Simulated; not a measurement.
# C₃H₉NSi: a spread of methods and bases, part 2 of 2

Gaussian basis; the settings change from run to run. The steps go on from the part before.

### Step 7. PBE0/def2-SVP

Options: multiplicity 3, restricted open-shell orbitals, coordinates scaled by 1.05, high accuracy.

in.yaml reads:

```yaml
crystal:
  periodic: [false, false, false]
  atoms:
    - {symbol: C, position_ang: [-0.828577, 0.365735, 1.543212]}
    - {symbol: C, position_ang: [0.393465, -0.501652, 0.982101]}
    - {symbol: C, position_ang: [0.351235, -0.675457, -0.587193]}
    - {symbol: N, position_ang: [0.348369, -1.844368, -1.231507]}
    - {symbol: Si, position_ang: [0.267793, 0.936893, -1.762507]}
    - {symbol: H, position_ang: [-0.832267, 1.423874, 1.097987]}
    - {symbol: H, position_ang: [-1.833852, -0.123705, 1.288382]}
    - {symbol: H, position_ang: [-0.762296, 0.472519, 2.682306]}
    - {symbol: H, position_ang: [0.409974, -1.542740, 1.473079]}
    - {symbol: H, position_ang: [1.383098, 0.017897, 1.259739]}
    - {symbol: H, position_ang: [0.372642, -2.667574, -0.536493]}
    - {symbol: H, position_ang: [1.107288, 2.095975, -1.130563]}
    - {symbol: H, position_ang: [-1.209469, 1.431105, -1.876785]}
    - {symbol: H, position_ang: [0.818846, 0.580628, -3.171416]}
basis:
  gaussian: {orbitals: def2-SVP}
magnetization: {spin_polarized: false, initial_magnetization: 2}
hamiltonian: {xc: {name: PBE0}}
accuracy: high
```

Started as:

```console
> dft run in.yaml --threads 4 --pin off --events-out ev --progress --plain --max-ram 10444MiB
```

What it wrote, shortened:

```text
Functional definition: PBE0
  name "PBE0"
  cite "Adamo & Barone, J. Chem. Phys. 110, 6158 (1999) doi:10.1063/1.478522"
  cite "Perdew, Burke & Ernzerhof, Phys. Rev. Lett. 77, 3865 (1996) doi:10.1103/PhysRevLett.77.3865"
  parent pbe
[...]
2925 factors; integrals over basis functions are off by at most 9.2e-9 eV
[...]
mean field -12605.27150427 eV, -463.2351836220 hartree, gradient 9.3e-8 eV, S^2 2.000000; 2 other end points of the search recorded, 0 dependent functions left out
reference -12605.27150727 eV, -463.2351837322 hartree; 25, 23 occupied and 94, 96 virtual orbitals, 2925 factors
Total energy: -12605.27150727 eV, -463.2351837322 hartree
```

It took 13 s on 4 threads of Arm Neoverse V1, shared host; peak memory 0.69 GiB.

### Step 8. revPBE/aug-cc-pVDZ

Options: atoms shaken by 0.08 Å.

in.yaml reads:

```yaml
crystal:
  periodic: [false, false, false]
  atoms:
    - {symbol: C, position_ang: [-0.770430, 0.292907, 1.341038]}
    - {symbol: C, position_ang: [0.534072, -0.359779, 0.886949]}
    - {symbol: C, position_ang: [0.160367, -0.630330, -0.547455]}
    - {symbol: N, position_ang: [0.376513, -1.784844, -1.085033]}
    - {symbol: Si, position_ang: [0.168404, 0.840868, -1.818916]}
    - {symbol: H, position_ang: [-0.723515, 1.312632, 1.006547]}
    - {symbol: H, position_ang: [-1.736616, -0.100915, 1.228011]}
    - {symbol: H, position_ang: [-0.772912, 0.371543, 2.523856]}
    - {symbol: H, position_ang: [0.428787, -1.447782, 1.398877]}
    - {symbol: H, position_ang: [1.289636, -0.020096, 1.122588]}
    - {symbol: H, position_ang: [0.391850, -2.456594, -0.604078]}
    - {symbol: H, position_ang: [1.110317, 1.884392, -1.123169]}
    - {symbol: H, position_ang: [-1.289479, 1.377539, -1.779308]}
    - {symbol: H, position_ang: [0.693254, 0.584474, -3.027030]}
basis:
  gaussian: {orbitals: aug-cc-pVDZ}
hamiltonian: {xc: {name: revPBE}}
output: {forces: true}
```

The command is unchanged.

What it wrote, shortened:

```text
Functional definition: revPBE
  name "revPBE"
  cite "Zhang & Yang, Phys. Rev. Lett. 80, 890 (1998) doi:10.1103/PhysRevLett.80.890"
  cite "Perdew, Burke & Ernzerhof, Phys. Rev. Lett. 77, 3865 (1996) doi:10.1103/PhysRevLett.77.3865"
[...]
1841 factors; their error is unknown
[...]
mean field -12617.56185753 eV, -463.6868457735 hartree, gradient 5.8e-5 eV, S^2 0.000000; 0 other end points of the search recorded, 0 dependent functions left out
[...]
reference -12617.56201494 eV, -463.6868515585 hartree; 24, 24 occupied and 176, 176 virtual orbitals, 1841 factors
Total energy: -12617.56201494 eV, -463.6868515585 hartree
Atom 0 at    -0.770430     0.292907     1.341038 Å, force     2.092921     2.041156     4.643554 eV/Å
Atom 1 at     0.534072    -0.359779     0.886949 Å, force   -17.625618   -10.514565    -3.100634 eV/Å
[...]
Atom 4 at     0.168404     0.840868    -1.818916 Å, force    -1.818688     1.603633     4.563287 eV/Å
Atom 5 at    -0.723515     1.312632     1.006547 Å, force    -0.509639     1.199651    -0.300365 eV/Å
Atom 6 at    -1.736616    -0.100915     1.228011 Å, force    -1.431260    -1.369400    -1.225850 eV/Å
Atom 7 at    -0.772912     0.371543     2.523856 Å, force     0.213831     0.170741    -1.554027 eV/Å
Atom 8 at     0.428787    -1.447782     1.398877 Å, force     0.830865     1.721008    -0.820427 eV/Å
Atom 9 at     1.289636    -0.020096     1.122588 Å, force    14.268983     7.155895     4.060513 eV/Å
Atom 10 at     0.391850    -2.456594    -0.604078 Å, force     1.080217   -13.240604    10.235059 eV/Å
Atom 11 at     1.110317     1.884392    -1.123169 Å, force    -0.560180    -0.323472    -0.394386 eV/Å
Atom 12 at    -1.289479     1.377539    -1.779308 Å, force     0.689591    -0.022147    -0.371650 eV/Å
Atom 13 at     0.693254     0.584474    -3.027030 Å, force     1.245466    -0.968915    -3.521373 eV/Å
Dipole moment:     0.010421     0.079555     0.344879 e Å
```

Run time: 3.7 s. Hardware: 4 threads of Arm Neoverse V1, shared host; peak memory 0.29 GiB.

Largest force 20.757 eV/Å, dipole 1.70 D.

### Step 9. r2SCAN/ANO-RCC-VTZP

Set apart from the defaults: D4 dispersion, high accuracy.

in.yaml reads:

```yaml
crystal:
  periodic: [false, false, false]
  atoms:
    - {symbol: C, position_ang: [-0.789121, 0.348319, 1.469726]}
    - {symbol: C, position_ang: [0.374728, -0.477764, 0.935335]}
    - {symbol: C, position_ang: [0.334510, -0.643292, -0.559232]}
    - {symbol: N, position_ang: [0.331780, -1.756541, -1.172864]}
    - {symbol: Si, position_ang: [0.255041, 0.892279, -1.678578]}
    - {symbol: H, position_ang: [-0.792636, 1.356071, 1.045702]}
    - {symbol: H, position_ang: [-1.746526, -0.117814, 1.227031]}
    - {symbol: H, position_ang: [-0.725996, 0.450018, 2.554577]}
    - {symbol: H, position_ang: [0.390452, -1.469276, 1.402932]}
    - {symbol: H, position_ang: [1.317236, 0.017045, 1.199752]}
    - {symbol: H, position_ang: [0.354897, -2.540546, -0.510946]}
    - {symbol: H, position_ang: [1.054560, 1.996167, -1.076727]}
    - {symbol: H, position_ang: [-1.151876, 1.362957, -1.787414]}
    - {symbol: H, position_ang: [0.779853, 0.552979, -3.020396]}
basis:
  gaussian: {orbitals: ANO-RCC-VTZP}
hamiltonian: {xc: {name: r2SCAN}, dispersion: d4}
accuracy: high
output: {forces: true}
```

The command is unchanged.

What it wrote, shortened:

```text
Functional definition: r2SCAN
  name "r2SCAN"
  cite "Furness, Kaplan, Ning, Perdew & Sun, J. Phys. Chem. Lett. 11, 8208 (2020) doi:10.1021/acs.jpclett.0c02405"
  cite "Furness, Kaplan, Ning, Perdew & Sun, J. Phys. Chem. Lett. 11, 9248 (2020) doi:10.1021/acs.jpclett.0c03077"
  parent r2scan
[...]
5386 factors; integrals over basis functions are off by at most 3.1e-9 eV
[...]
mean field -12642.00542334 eV, -464.5851302487 hartree, gradient 7.0e-8 eV, S^2 0.000000; 0 other end points of the search recorded, 0 dependent functions left out
[...]
reference -12642.00542549 eV, -464.5851303277 hartree; 24, 24 occupied and 256, 256 virtual orbitals, 5386 factors
Total energy: -12642.08236579 eV, -464.5879578315 hartree
Relativity: scalar
Atom 0 at    -0.789121     0.348319     1.469726 Å, force    -0.130176     0.112122     0.073431 eV/Å
[...]
Atom 4 at     0.255041     0.892279    -1.678578 Å, force     0.014097     0.062180    -0.034182 eV/Å
Atom 5 at    -0.792636     1.356071     1.045702 Å, force     0.000630    -0.030259     0.012750 eV/Å
Atom 6 at    -1.746526    -0.117814     1.227031 Å, force     0.029170     0.009318     0.000411 eV/Å
Atom 7 at    -0.725996     0.450018     2.554577 Å, force    -0.003182    -0.002711    -0.033581 eV/Å
Atom 8 at     0.390452    -1.469276     1.402932 Å, force    -0.000344     0.006425    -0.011268 eV/Å
Atom 9 at     1.317236     0.017045     1.199752 Å, force    -0.009109     0.007867     0.001785 eV/Å
Atom 10 at     0.354897    -2.540546    -0.510946 Å, force     0.004526    -0.035741     0.043219 eV/Å
Atom 11 at     1.054560     1.996167    -1.076727 Å, force    -0.016745    -0.009345    -0.006344 eV/Å
Atom 12 at    -1.151876     1.362957    -1.787414 Å, force     0.015105    -0.004832    -0.000605 eV/Å
Atom 13 at     0.779853     0.552979    -3.020396 Å, force    -0.013268     0.005003     0.021227 eV/Å
Dipole moment:    -0.008691     0.097508     0.505998 e Å
```

Wall time 4.2 min (4 threads of Arm Neoverse V1, shared host); peak memory 3 GiB.

Largest force 0.369 eV/Å, dipole 2.48 D.

### Step 10. r2SCAN50/def2-SVPD

Set apart from the defaults: D4 dispersion, high accuracy.

in.yaml, as its differences from that of step 9:

```diff
@@ -18,5 +18,4 @@
 basis:
-  gaussian: {orbitals: ANO-RCC-VTZP}
-hamiltonian: {xc: {name: r2SCAN}, dispersion: d4}
+  gaussian: {orbitals: def2-SVPD}
+hamiltonian: {xc: {name: r2SCAN50}, dispersion: d4}
 accuracy: high
-output: {forces: true}
```

Same command.

What it wrote, shortened:

```text
Functional definition: r2SCAN50
  name "r2SCAN50"
  cite "Bursch, Neugebauer, Ehlert & Grimme, J. Chem. Phys. 156, 134105 (2022) doi:10.1063/5.0086040"
  cite "Furness, Kaplan, Ning, Perdew & Sun, J. Phys. Chem. Lett. 11, 8208 (2020) doi:10.1021/acs.jpclett.0c02405"
  cite "Furness, Kaplan, Ning, Perdew & Sun, J. Phys. Chem. Lett. 11, 9248 (2020) doi:10.1021/acs.jpclett.0c03077"
  parent r2scan
[...]
3605 factors; integrals over basis functions are off by at most 3.8e-9 eV
[...]
mean field -12614.32300761 eV, -463.5678202345 hartree, gradient 8.3e-8 eV, S^2 0.000000; 0 other end points of the search recorded, 0 dependent functions left out
reference -12614.32300838 eV, -463.5678202628 hartree; 24, 24 occupied and 152, 152 virtual orbitals, 3605 factors
Total energy: -12614.42157932 eV, -463.5714426780 hartree
```

It took 16 s on 4 threads of Arm Neoverse V1, shared host; peak memory 1.1 GiB.

### Step 11. The runs in one table

```csv
level,charge,multiplicity,geometry,functions,energy (eV),time
B2GP-PLYP/def2-TZVPP,0,1,relaxed,292,-12617.191,23 s
LC-wPBE/def2-SVPD,0,1,"relaxed, point charge",176,-12614.467,3.5 s
revPBE0/pcseg-2,0,1,relaxed,280,-12623.318,5.5 s
wB97X/cc-pVTZ,-1,2,relaxed,280,-12623.904,22 s
r2SCAN0/aug-pcseg-2,0,3,relaxed,441,-12618.916,99 s
PBE0/def2-SVP,0,3,scaled,119,-12605.272,13 s
revPBE/aug-cc-pVDZ,0,1,shaken,200,-12617.562,3.7 s
r2SCAN/ANO-RCC-VTZP,0,1,relaxed,280,-12642.082,4.2 min
r2SCAN50/def2-SVPD,0,1,relaxed,176,-12614.422,16 s
```

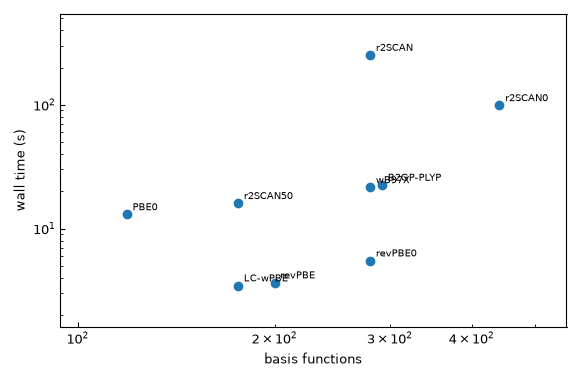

Wall time against the number of basis functions (shared host).

### Step 12. What came out

The summary covers parts 1 to 2.

| quantity | value |
| --- | --- |
| runs | 9 |
| quickest | LC-wPBE/def2-SVPD, 3.5 s |
| slowest | r2SCAN/ANO-RCC-VTZP, 4.2 min |
| spread of total energies, same state and geometry | 27.7 eV |
| dipole, same state and geometry | 2.43 to 2.49 D |

In words: Run time spans a factor of 73, from LC-wPBE/def2-SVPD to r2SCAN/ANO-RCC-VTZP. The jobs differ in tasks and options as well as level. Total energies at one charge and spin differ by 28 eV between levels, so only differences within one level mean anything. Some of these runs are scalar-relativistic and others not, which shifts the totals of all-electron atoms past neon by several eV an atom and more; core potentials, where a basis has them, take the core out of the total altogether. At the PBE0-D4/def2-TZVP geometry and in the same state, the sound runs without point charges leave forces up to 0.46 eV/Å (B2GP-PLYP/def2-TZVPP), against 20.8 eV/Å where the atoms were moved. At that geometry and state the dipole changes by 2 % between the lowest and highest value.
